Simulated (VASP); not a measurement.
# The crystal structure of CH₂O

CH₂O, trigonal, space group R3c (No. 161), with a = 9.335 Å and c = 8.107 Å. Cell and atoms were relaxed with PBEsol in VASP.

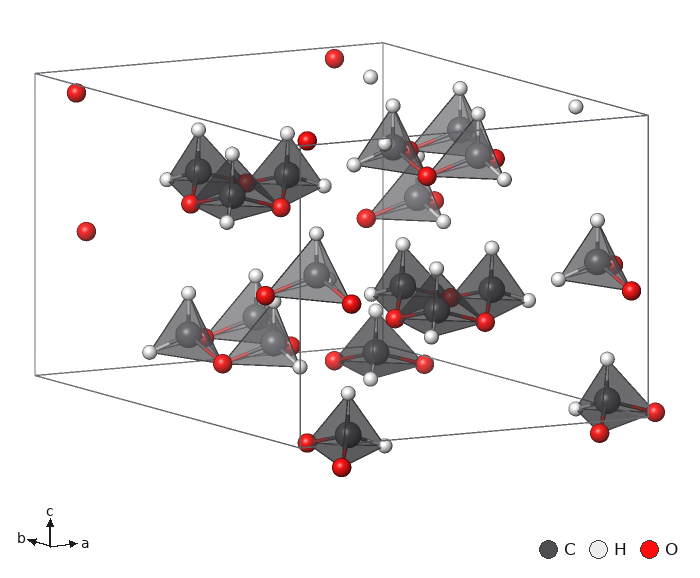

The C atoms sit inside the shaded polyhedra. The frame is the conventional cell. Atoms beyond the cell are drawn where they complete the neighbours of those inside.

Each C has two O and two H neighbours, two at 1.10–1.11 Å and two at 1.42 Å, at the corners of a distorted tetrahedron. Each H has one C neighbour, 1.10–1.11 Å away. Each O is bound to two C. The bonds drawn end within small groups of atoms, which aren't bound to one another.

With 18 formula units in a cell of 611.8 Å³ the density is 1.47 g/cm³. The run says nothing on whether this crystal structure is the stable one.

Cost of the run (VASP, cell relaxation, PBEsol, H2CO, 24 atoms, k-mesh 4×4×4, cutoff 520 eV): 14 min of wall time on 8 MPI ranks of Intel Xeon Platinum 8259CL at 2.50GHz (Skylake/Cascade Lake), shared host.
